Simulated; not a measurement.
# AlLiH (doublet): one geometry, many settings at scale of all distances = 1.522

Aim: run AlLiH (doublet) at one geometry under a spread of methods and options, and see what each costs and gives.

Method: the settings change from run to run; program: unnamed code, Gaussian basis.

26 further runs of the same task are left out: 16 for a known fault of the program, 8 that didn't finish, 2 set aside as unsound or not needed. Runs told in other sessions of the task aren't counted.

## 1. The geometry

The geometry derives from a PBE0/def2-TZVP stationary point (not a proven minimum). All distances are scaled together.

3 atoms, charge 0, spin multiplicity 2.

Atoms are counted from 1 here; the program's logs count them from 0.

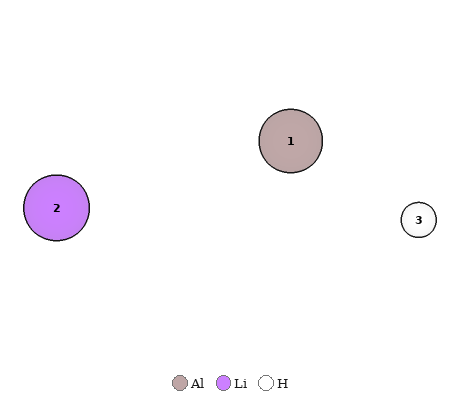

The geometry (aluminium light grey, lithium purple, hydrogen white); atoms are numbered from 1 in the order of the file.

As a file:

```xyz
3
AlHLi
Al    0.00000   -0.12659    0.74030
Li    0.00000    0.27002   -3.25311
H     0.00000    1.52938    2.58500
```

## 2. MP2 on ROHF/STO-3G

in.yaml reads:

```yaml
crystal:
  periodic: [false, false, false]
  atoms:
    - {symbol: Al, position_ang: [0.000000, -0.126594, 0.740296]}
    - {symbol: Li, position_ang: [0.000000, 0.270015, -3.253112]}
    - {symbol: H, position_ang: [0.000000, 1.529377, 2.585003]}
basis:
  gaussian: {orbitals: STO-3G}
magnetization: {spin_polarized: false, initial_magnetization: 1}
correlation: {method: mp2, electrons: valence}
accuracy: high
```

Run with:

```bash
dft run in.yaml --threads 1 --pin off --events-out ev --progress --plain --max-ram 2393MiB
```

Output:

```text
Functional definition: HF
  name "HF"
  cite "Fock, Z. Phys. 61, 126 (1930) doi:10.1007/BF01340294"
  parent pbe
  exchange = exact_x
  correlation = 0
230 factors; integrals over basis functions are off by at most 6.8e-9 eV
mean field evaluation 1: about -6711.0000 eV, gradient 1.2e1 eV
mean field evaluation 2: about -6711.0163 eV, gradient 1.2e1 eV
mean field evaluation 4: about -6711.7964 eV, gradient 8.2e0 eV
mean field evaluation 8: about -6712.8290 eV, gradient 2.0e0 eV
mean field evaluation 16: about -6712.8972 eV, gradient 4.3e-4 eV
mean field evaluation 32: about -6713.6145 eV, gradient 7.1e-9 eV
mean field evaluation 64: about -6712.9046 eV, gradient 3.5e-1 eV
mean field evaluation 96: about -6709.7357 eV, gradient 5.5e0 eV
mean field -6713.61450073 eV, -246.7207822506 hartree, gradient 1.1e-8 eV, S^2 0.750000; 8 other end points of the search recorded, 0 dependent functions left out
mean field evaluation 128: about -6713.9596 eV, gradient 2.5e-4 eV
unrestricted determinant -6713.95956226 eV, -246.7334630280 hartree, S^2 1.2833
5 core orbitals not correlated: weight in the atoms' cores, before any rotation towards them, 1.000 or more for the frozen orbitals, at most 0.000 for the correlated occupied ones
reference -6713.61450073 eV, -246.7207822506 hartree; 4, 3 occupied and 6, 7 virtual orbitals, 230 factors
second order -1.03865777 eV of doubles, -0.01351312 eV of singles
Total energy: -6714.66667162 eV, -246.7594488174 hartree
```

It took 0.24 s on 1 thread of Intel Xeon at 2.60GHz, shared host.

## 3. CCSD on ROHF/cc-pVDZ

in.yaml, as its differences from that of step 2:

```diff
@@ -7,5 +7,8 @@
 basis:
-  gaussian: {orbitals: STO-3G}
+  gaussian: {orbitals: cc-pVDZ, fitting: {mean_field: def2-universal-jkfit}}
 magnetization: {spin_polarized: false, initial_magnetization: 1}
-correlation: {method: mp2, electrons: valence}
+hamiltonian: {pseudopotentials: {relativity: scalar}}
+correlation: {method: ccsd, electrons: outside_noble_gas}
 accuracy: high
+scf: {lower_state_search: off}
+output: {forces: true}
```

Same command.

Output:

```text
Functional definition: HF
  name "HF"
  cite "Fock, Z. Phys. 61, 126 (1930) doi:10.1007/BF01340294"
  parent pbe
  exchange = exact_x
  correlation = 0
these checks for a lower state are left out or cut short: starts, cluster_reference, orbital_swaps, neighbouring_geometries, increment
197 factors; integrals over basis functions are off by at most 5.6e-1 eV
mean field evaluation 1: about -6808.1298 eV, gradient 9.0e0 eV
mean field evaluation 2: about -6808.9902 eV, gradient 1.9e0 eV
mean field evaluation 4: about -6809.0571 eV, gradient 1.4e-1 eV
mean field evaluation 8: about -6809.0578 eV, gradient 2.3e-8 eV
mean field -6809.05778125 eV, -250.2282581158 hartree, gradient 2.3e-8 eV, S^2 0.750000; 0 other end points of the search recorded, 0 dependent functions left out
6 core orbitals not correlated: weight in the atoms' cores, before any rotation towards them, 1.000 or more for the frozen orbitals, at most 0.000 for the correlated occupied ones
reference -6809.05778125 eV, -250.2282581158 hartree; 3, 2 occupied and 28, 29 virtual orbitals, 197 factors
second order -1.49990214 eV of doubles, -0.00313225 eV of singles
cycle   1  -1.91454980 eV  change   -4.1e-1 eV  update   8.4e-2
cycle   2  -2.19469300 eV  change   -2.8e-1 eV  update   4.4e-2
cycle   3  -2.21859378 eV  change   -2.4e-2 eV  update   1.6e-2
cycle   4  -2.22456083 eV  change   -6.0e-3 eV  update   7.5e-3
cycle   5  -2.22685414 eV  change   -2.3e-3 eV  update   4.6e-3
cycle   6  -2.22603423 eV  change    8.2e-4 eV  update   2.9e-3
cycle   7  -2.22555825 eV  change    4.8e-4 eV  update   1.8e-3
cycle   8  -2.22660631 eV  change   -1.0e-3 eV  update   8.6e-4
cycle   9  -2.22644234 eV  change    1.6e-4 eV  update   3.8e-4
cycle  10  -2.22622318 eV  change    2.2e-4 eV  update   1.9e-4
cycle  11  -2.22618432 eV  change    3.9e-5 eV  update   1.1e-4
cycle  12  -2.22619732 eV  change   -1.3e-5 eV  update   6.8e-5
cycle  13  -2.22625070 eV  change   -5.3e-5 eV  update   4.0e-5
cycle  14  -2.22624769 eV  change    3.0e-6 eV  update   1.9e-5
cycle  15  -2.22623872 eV  change    9.0e-6 eV  update   9.1e-6
cycle  16  -2.22623618 eV  change    2.5e-6 eV  update   4.3e-6
cycle  17  -2.22623562 eV  change    5.6e-7 eV  update   2.2e-6
cycle  18  -2.22623663 eV  change   -1.0e-6 eV  update   1.3e-6
cycle  19  -2.22623731 eV  change   -6.8e-7 eV  update   7.1e-7
cycle  20  -2.22623774 eV  change   -4.3e-7 eV  update   4.6e-7
cycle  21  -2.22623765 eV  change    8.7e-8 eV  update   3.1e-7
cycle  22  -2.22623743 eV  change    2.2e-7 eV  update   2.0e-7
cycle  23  -2.22623739 eV  change    4.2e-8 eV  update   1.1e-7
cycle  24  -2.22623740 eV  change   -1.1e-8 eV  update   7.2e-8
cycle  25  -2.22623743 eV  change   -2.8e-8 eV  update   5.2e-8
cycle  26  -2.22623742 eV  change    2.1e-9 eV  update   3.9e-8
cycle  27  -2.22623743 eV  change   -8.5e-9 eV  update   2.8e-8
cycle  28  -2.22623747 eV  change   -4.1e-8 eV  update   7.7e-8
cycle  29  -2.22623749 eV  change   -2.1e-8 eV  update   3.4e-8
cycle  30  -2.22623751 eV  change   -1.4e-8 eV  update   1.9e-8
cycle  31  -2.22623751 eV  change   -3.5e-9 eV  update   1.0e-8
cycle  32  -2.22623751 eV  change    2.4e-9 eV  update   5.8e-9
cycle  33  -2.22623751 eV  change    2.2e-9 eV  update   3.0e-9
cycle  34  -2.22623751 eV  change    1.3e-9 eV  update   1.8e-9
cycle  35  -2.22623751 eV  change   2.5e-10 eV  update  9.9e-10
cycle  36  -2.22623751 eV  change   1.2e-10 eV  update  5.9e-10
the calculation of the forces begins
Total energy: -6811.28401876 eV, -250.3100708351 hartree
Relativity: scalar
Atom 0 at     0.000000    -0.126594     0.740296 Å, force     0.000000     1.218693     1.313238 eV/Å
Atom 1 at     0.000000     0.270015    -3.253112 Å, force    -0.000000     0.013635     0.121532 eV/Å
Atom 2 at     0.000000     1.529377     2.585003 Å, force    -0.000000    -1.232328    -1.434770 eV/Å
Dipole moment:     0.000000    -0.438352    -0.747273 e Å
Checks for a lower state left out: starts, cluster_reference, orbital_swaps, neighbouring_geometries, increment
```

Wall time 0.87 s (1 thread of Intel Xeon at 2.60GHz, shared host).

From the report: correlation -2.2262 eV; T1 0.042; largest double amplitude 0.13.

## 4. NEVPT4(SD)(7,7)/def2-mTZVP

in.yaml reads:

```yaml
crystal:
  periodic: [false, false, false]
  atoms:
    - {symbol: Al, position_ang: [0.000000, -0.126594, 0.740296]}
    - {symbol: Li, position_ang: [0.000000, 0.270015, -3.253112]}
    - {symbol: H, position_ang: [0.000000, 1.529377, 2.585003]}
basis:
  gaussian: {orbitals: def2-mTZVP}
magnetization: {spin_polarized: false, initial_magnetization: 1}
correlation: {method: fic_nevpt4_sd, electrons: valence, active_space: {window: {electrons: 7, orbitals: 7}}}
```

The command is unchanged.

Output:

```text
Functional definition: HF
  name "HF"
  cite "Fock, Z. Phys. 61, 126 (1930) doi:10.1007/BF01340294"
  parent pbe
  exchange = exact_x
  correlation = 0
330 factors; integrals over basis functions are off by at most 3.0e-4 eV
mean field evaluation 1: about -6797.3550 eV, gradient 8.7e0 eV
mean field evaluation 2: about -6797.3616 eV, gradient 8.7e0 eV
mean field evaluation 4: about -6798.2224 eV, gradient 7.1e-1 eV
mean field evaluation 8: about -6798.2360 eV, gradient 1.7e-1 eV
mean field evaluation 16: about -6793.1285 eV, gradient 1.0e1 eV
mean field evaluation 32: about -6795.6696 eV, gradient 5.4e0 eV
mean field -6798.23656957 eV, -249.8305859214 hartree, gradient 3.7e-6 eV, S^2 0.750000; 1 other end points of the search recorded, 0 dependent functions left out
reference -6798.23656957 eV, -249.8305859214 hartree; 9, 8 occupied and 24, 25 virtual orbitals, 330 factors
state -6799.75825652 eV, -249.8865068853 hartree
state -6799.75825652 eV, -249.8865068853 hartree; corrected -6800.49153708 eV, -249.9134544490 hartree
state -6799.70045971 eV, -249.8843828918 hartree
state -6799.70045971 eV, -249.8843828918 hartree; corrected -6800.55006207 eV, -249.9156052026 hartree
state -6799.70045971 eV, -249.8843828918 hartree; corrected -6800.55006207 eV, -249.9156052026 hartree
WARN: the results are in doubt because another end's mean lies 0.058 eV lower, and its corrected mean 0.059 eV higher
Total energy: -6800.55006207 eV, -249.9156052026 hartree
In doubt: another end's mean lies 0.058 eV lower, and its corrected mean 0.059 eV higher
```

It took 3.9 s on 1 thread of Intel Xeon at 2.60GHz, shared host.

From the report: 600 determinants; active occupations 2.00, 1.92, 1.88, 1.00, 0.11, 0.05, 0.05. The program marks this result as in doubt; its last lines say why.

## 5. CCSDT(Q) on ROHF/cc-pVDZ

in.yaml reads:

```yaml
crystal:
  periodic: [false, false, false]
  atoms:
    - {symbol: Al, position_ang: [0.000000, -0.126594, 0.740296]}
    - {symbol: Li, position_ang: [0.000000, 0.270015, -3.253112]}
    - {symbol: H, position_ang: [0.000000, 1.529377, 2.585003]}
basis:
  gaussian: {orbitals: cc-pVDZ}
magnetization: {spin_polarized: false, initial_magnetization: 1}
correlation: {method: ccsdt_q, electrons: outside_noble_gas}
accuracy: high
```

Launched as before.

Output:

```text
Functional definition: HF
  name "HF"
  cite "Fock, Z. Phys. 61, 126 (1930) doi:10.1007/BF01340294"
  parent pbe
  exchange = exact_x
  correlation = 0
722 factors; integrals over basis functions are off by at most 3.3e-9 eV
mean field evaluation 1: about -6797.3575 eV, gradient 8.9e0 eV
mean field evaluation 2: about -6797.3612 eV, gradient 8.9e0 eV
mean field evaluation 4: about -6798.2753 eV, gradient 7.1e-1 eV
mean field evaluation 8: about -6798.2868 eV, gradient 1.4e-1 eV
mean field evaluation 16: about -6798.2875 eV, gradient 8.3e-7 eV
mean field evaluation 32: about -6798.1542 eV, gradient 1.3e0 eV
mean field evaluation 64: about -6793.2390 eV, gradient 1.0e1 eV
mean field evaluation 96: about -6796.7136 eV, gradient 1.7e-4 eV
mean field evaluation 128: about -6795.7862 eV, gradient 5.6e-2 eV
mean field evaluation 160: about -6796.7133 eV, gradient 3.1e-2 eV
mean field evaluation 192: about -6796.3740 eV, gradient 4.0e0 eV
mean field evaluation 224: about -6796.0575 eV, gradient 4.1e0 eV
mean field evaluation 256: about -6798.2875 eV, gradient 2.6e-2 eV
mean field evaluation 288: about -6797.1334 eV, gradient 2.2e0 eV
mean field -6798.28748326 eV, -249.8324569652 hartree, gradient 4.3e-8 eV, S^2 0.750000; 9 other end points of the search recorded, 0 dependent functions left out
mean field evaluation 320: about -6798.3208 eV, gradient 1.7e-1 eV
mean field evaluation 352: about -6798.3535 eV, gradient 9.7e-2 eV
mean field evaluation 384: about -6797.7296 eV, gradient 3.0e-1 eV
determinant -6798.28748326 eV, -249.8324569652 hartree, with singles and doubles -6800.51444137 eV, -249.9142961661 hartree
determinant -6796.79797526 eV, -249.7777185555 hartree, with singles and doubles -6799.17952730 eV, -249.8652389788 hartree
determinant -6796.71355003 eV, -249.7746159857 hartree, with singles and doubles -6799.17684057 eV, -249.8651402433 hartree
determinant -6796.41520358 eV, -249.7636519560 hartree, with singles and doubles -6798.65419130 eV, -249.8459332368 hartree
determinant -6795.78620732 eV, -249.7405367696 hartree, with singles and doubles -6798.27263101 eV, -249.8319111548 hartree
6 core orbitals not correlated: weight in the atoms' cores, before any rotation towards them, 1.000 or more for the frozen orbitals, at most 0.000 for the correlated occupied ones
reference -6798.28748326 eV, -249.8324569652 hartree; 3, 2 occupied and 28, 29 virtual orbitals, 722 factors
second order -1.50479558 eV of doubles, -0.00316776 eV of singles
cycle   1  -1.91704547 eV  change   -4.1e-1 eV  update   8.7e-2
cycle   2  -2.25697104 eV  change   -3.4e-1 eV  update   4.8e-2
cycle   3  -2.29676091 eV  change   -4.0e-2 eV  update   1.9e-2
cycle   4  -2.31236812 eV  change   -1.6e-2 eV  update   1.1e-2
cycle   5  -2.31582113 eV  change   -3.5e-3 eV  update   6.0e-3
cycle   6  -2.31642117 eV  change   -6.0e-4 eV  update   4.4e-3
cycle   7  -2.31608824 eV  change    3.3e-4 eV  update   3.1e-3
cycle   8  -2.31825874 eV  change   -2.2e-3 eV  update   2.0e-3
cycle   9  -2.31917075 eV  change   -9.1e-4 eV  update   1.2e-3
cycle  10  -2.31798697 eV  change    1.2e-3 eV  update   6.9e-4
cycle  11  -2.31794959 eV  change    3.7e-5 eV  update   4.1e-4
cycle  12  -2.31796668 eV  change   -1.7e-5 eV  update   2.6e-4
cycle  13  -2.31814042 eV  change   -1.7e-4 eV  update   1.8e-4
cycle  14  -2.31827936 eV  change   -1.4e-4 eV  update   1.1e-4
cycle  15  -2.31827360 eV  change    5.8e-6 eV  update   6.9e-5
cycle  16  -2.31825511 eV  change    1.8e-5 eV  update   4.4e-5
cycle  17  -2.31823671 eV  change    1.8e-5 eV  update   2.6e-5
cycle  18  -2.31823170 eV  change    5.0e-6 eV  update   1.8e-5
cycle  19  -2.31824109 eV  change   -9.4e-6 eV  update   1.2e-5
cycle  20  -2.31825176 eV  change   -1.1e-5 eV  update   8.2e-6
cycle  21  -2.31825411 eV  change   -2.3e-6 eV  update   5.3e-6
cycle  22  -2.31825357 eV  change    5.4e-7 eV  update   3.7e-6
cycle  23  -2.31825157 eV  change    2.0e-6 eV  update   2.6e-6
cycle  24  -2.31825092 eV  change    6.5e-7 eV  update   1.8e-6
cycle  25  -2.31825124 eV  change   -3.2e-7 eV  update   1.2e-6
cycle  26  -2.31825163 eV  change   -3.9e-7 eV  update   8.3e-7
cycle  27  -2.31825204 eV  change   -4.1e-7 eV  update   5.9e-7
cycle  28  -2.31825233 eV  change   -2.9e-7 eV  update   4.0e-7
cycle  29  -2.31825224 eV  change    9.4e-8 eV  update   2.4e-7
cycle  30  -2.31825224 eV  change   -1.1e-9 eV  update   1.6e-7
cycle  31  -2.31825222 eV  change    1.7e-8 eV  update   1.2e-7
cycle  32  -2.31825222 eV  change    4.4e-9 eV  update   9.4e-8
cycle  33  -2.31825225 eV  change   -3.3e-8 eV  update   6.6e-8
cycle  34  -2.31825227 eV  change   -1.5e-8 eV  update   4.6e-8
cycle  35  -2.31825230 eV  change   -2.9e-8 eV  update   3.6e-8
cycle  36  -2.31825226 eV  change    3.1e-8 eV  update   3.8e-8
cycle  37  -2.31825227 eV  change   -3.0e-9 eV  update   1.9e-8
cycle  38  -2.31825226 eV  change    6.5e-9 eV  update   1.1e-8
cycle  39  -2.31825226 eV  change    3.3e-9 eV  update   5.4e-9
cycle  40  -2.31825226 eV  change    2.3e-9 eV  update   3.4e-9
cycle  41  -2.31825225 eV  change    1.4e-9 eV  update   2.0e-9
cycle  42  -2.31825225 eV  change   5.8e-10 eV  update   1.3e-9
cycle  43  -2.31825225 eV  change  -2.9e-11 eV  update  7.7e-10
cycle  44  -2.31825225 eV  change  -2.5e-10 eV  update  4.6e-10
cycle  45  -2.31825225 eV  change  -2.5e-10 eV  update  2.7e-10
perturbative correction -0.00214182 eV, -0.0000787105 hartree
Total energy: -6800.60787734 eV, -249.9177298746 hartree
```

It took 7.5 s on 1 thread of Intel Xeon at 2.60GHz, shared host.

From the report: correlation -2.3204 eV; T1 0.045; largest double amplitude 0.14.

## 6. CCSDT on UHF/aug-cc-pVDZ

in.yaml reads:

```yaml
crystal:
  periodic: [false, false, false]
  atoms:
    - {symbol: Al, position_ang: [0.000000, -0.126594, 0.740296]}
    - {symbol: Li, position_ang: [0.000000, 0.270015, -3.253112]}
    - {symbol: H, position_ang: [0.000000, 1.529377, 2.585003]}
basis:
  gaussian: {orbitals: aug-cc-pVDZ}
magnetization: {spin_polarized: true, initial_magnetization: 1}
correlation: {method: ccsdt, electrons: outside_noble_gas}
scf: {omitted_lower_state_checks: [cluster_reference]}
```

Launched as before.

Output:

```text
Functional definition: HF
  name "HF"
  cite "Fock, Z. Phys. 61, 126 (1930) doi:10.1007/BF01340294"
  parent pbe
  exchange = exact_x
  correlation = 0
these checks for a lower state are left out or cut short: cluster_reference
991 factors; integrals over basis functions are off by at most 2.1e-7 eV
mean field evaluation 1: about -6797.4058 eV, gradient 6.5e0 eV
mean field evaluation 2: about -6797.4061 eV, gradient 6.5e0 eV
mean field evaluation 4: about -6798.3321 eV, gradient 7.8e-1 eV
mean field evaluation 8: about -6798.3688 eV, gradient 1.6e-1 eV
mean field evaluation 16: about -6798.3787 eV, gradient 1.3e-1 eV
mean field evaluation 32: about -6798.3920 eV, gradient 1.8e-1 eV
mean field evaluation 64: about -6797.4921 eV, gradient 2.2e0 eV
mean field -6798.39679659 eV, -249.8364741557 hartree, gradient 1.7e-6 eV, S^2 0.985617; 9 other end points of the search recorded, 0 dependent functions left out
6 core orbitals not correlated: weight in the atoms' cores, before any rotation towards them, 1.000 or more for the frozen orbitals, at most 0.000 for the correlated occupied ones
reference -6798.39679659 eV, -249.8364741557 hartree; 3, 2 occupied and 50, 51 virtual orbitals, 991 factors
second order -1.42633680 eV of doubles, -0.00000000 eV of singles
cycle   1  -1.84018072 eV  change   -4.1e-1 eV  update   9.0e-2
cycle   2  -2.20487820 eV  change   -3.6e-1 eV  update   5.8e-2
cycle   3  -2.30132126 eV  change   -9.6e-2 eV  update   3.4e-2
cycle   4  -2.37460025 eV  change   -7.3e-2 eV  update   2.2e-2
cycle   5  -2.39141037 eV  change   -1.7e-2 eV  update   1.2e-2
cycle   6  -2.39549745 eV  change   -4.1e-3 eV  update   5.8e-3
cycle   7  -2.39918522 eV  change   -3.7e-3 eV  update   3.2e-3
cycle   8  -2.40129418 eV  change   -2.1e-3 eV  update   1.7e-3
cycle   9  -2.40118827 eV  change    1.1e-4 eV  update   9.6e-4
cycle  10  -2.40101297 eV  change    1.8e-4 eV  update   5.6e-4
cycle  11  -2.40116919 eV  change   -1.6e-4 eV  update   3.2e-4
cycle  12  -2.40122958 eV  change   -6.0e-5 eV  update   2.1e-4
cycle  13  -2.40131941 eV  change   -9.0e-5 eV  update   1.4e-4
cycle  14  -2.40131319 eV  change    6.2e-6 eV  update   1.1e-4
cycle  15  -2.40127701 eV  change    3.6e-5 eV  update   7.6e-5
cycle  16  -2.40126041 eV  change    1.7e-5 eV  update   5.1e-5
cycle  17  -2.40125920 eV  change    1.2e-6 eV  update   2.6e-5
cycle  18  -2.40127091 eV  change   -1.2e-5 eV  update   1.5e-5
cycle  19  -2.40128225 eV  change   -1.1e-5 eV  update   9.3e-6
cycle  20  -2.40128804 eV  change   -5.8e-6 eV  update   6.4e-6
cycle  21  -2.40128961 eV  change   -1.6e-6 eV  update   4.1e-6
cycle  22  -2.40128970 eV  change   -9.0e-8 eV  update   2.7e-6
cycle  23  -2.40128926 eV  change    4.5e-7 eV  update   1.7e-6
cycle  24  -2.40128931 eV  change   -5.0e-8 eV  update   1.1e-6
cycle  25  -2.40128951 eV  change   -2.1e-7 eV  update   7.6e-7
cycle  26  -2.40128972 eV  change   -2.1e-7 eV  update   5.7e-7
Total energy: -6800.79808631 eV, -249.9247199255 hartree
Checks for a lower state left out: cluster_reference
```

It took 14 s on 1 thread of Intel Xeon at 2.60GHz, shared host; peak memory 0.33 GiB.

From the report: ⟨S²⟩ of the determinant 0.986 (pure doublet: 0.75); correlation -2.4013 eV; T1 0.090; largest double amplitude 0.06.

[end of part 1 of 2]
